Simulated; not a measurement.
# How the lattice of NbC takes up heat

Niobocarbide (NbC) in the cubic space group Fm3̄m, a = 4.450 Å. The phonons behind the curve were computed with PBEsol from force constants that density-functional perturbation theory gave on 4 × 4 × 4 wavevectors (a plane-wave cutoff of 420 eV and 16 × 16 × 16 k-points), at the computed lattice constants.

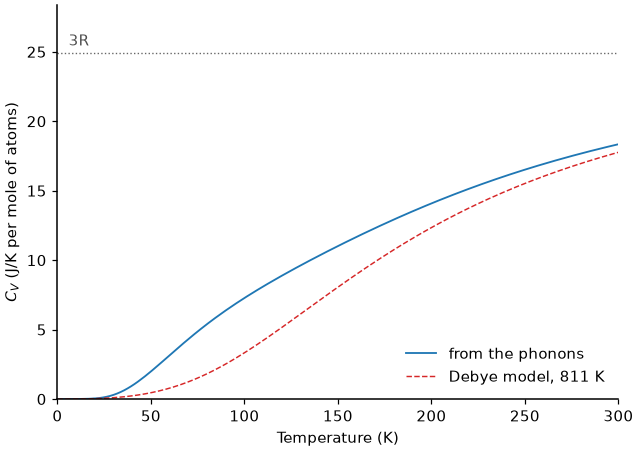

At 300 K the heat capacity is 18.3 J/K per mole of atoms, 74 % of the classical 3R = 24.9. It passes half of the classical value at 173 K. The highest phonon frequency is 656 cm⁻¹, which corresponds to 944 K: far below that temperature the stiffest modes are hardly excited. The dashed line is a Debye model with 811 K, taken from the second moment of the spectrum. It departs most near 101 K, where it is 3.9 J/K lower than the sum over the computed modes. The calculation is harmonic and at constant volume, so a measured heat capacity at constant pressure lies somewhat higher at high temperature.

Cost of the run (DFPT phonons, PBEsol, NbC, 2 atoms, k-mesh 16×16×16, cutoff 420 eV, q-mesh 4×4×4): 3.7 min of wall time on 8 threads of Arm Neoverse N1, shared host.
